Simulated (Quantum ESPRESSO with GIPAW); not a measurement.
# Al₂O₃: how strain moves the NMR lines

Corundum (Al₂O₃) in the trigonal space group R3̄c. GIPAW with PBEsol, as programmed for Quantum ESPRESSO, gave the shielding tensors, with the atoms relaxed in each cell. The cell was strained in the basal plane alone, with the height of the cell held, from −2.0 to 2.0 %. Lines are parabolas through the points.

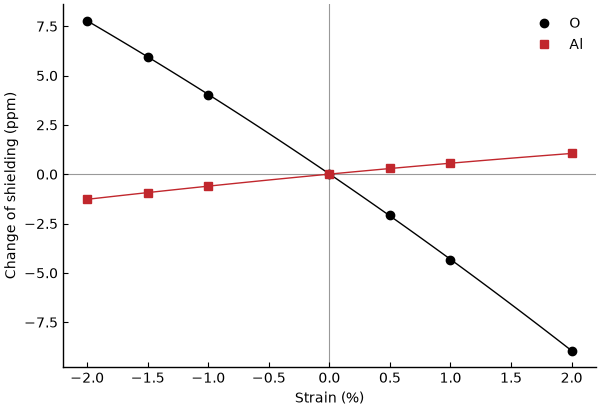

| strain (%) | mean bond at O (Å) | O (ppm) | Al (ppm) |
| --- | --- | --- | --- |
| −2.0 | 1.887 | 169.4 | 529.1 |
| −1.5 | 1.894 | 167.5 | 529.4 |
| −1.0 | 1.900 | 165.6 | 529.8 |
| 0.0 | 1.913 | 161.6 | 530.4 |
| 0.5 | 1.920 | 159.5 | 530.7 |
| 1.0 | 1.926 | 157.3 | 530.9 |
| 2.0 | 1.939 | 152.6 | 531.4 |

O moves more, by −4.2 ppm for 1 % of strain near zero. The shift changes the opposite way, as it counts down from a reference: δ = σ(reference) − σ. Al moves the other way. Zero strain is the given cell, which needn't be this functional's own rest cell.

Unless a measurement is named, the values are calculated.

Measured cost of this study's runs, whether or not they are used above (PBEsol, Al2O3, 10 atoms, k-mesh 5×5×5, cutoff 55 Ry), all on 4 MPI ranks of Arm Neoverse V1, shared host:

| program | run | runs | wall time |
| --- | --- | --- | --- |
| Quantum ESPRESSO's pw.x | SCF | 7 | 54 s to 1.9 min each |
| Quantum ESPRESSO's gipaw.x | NMR shieldings | 7 | 6.2 to 6.6 min each |

Each time is that of one step. Some steps read the files of earlier runs, which need not all be listed here.

[This study's Quantum ESPRESSO runs used a patched development version (8.0dev).]
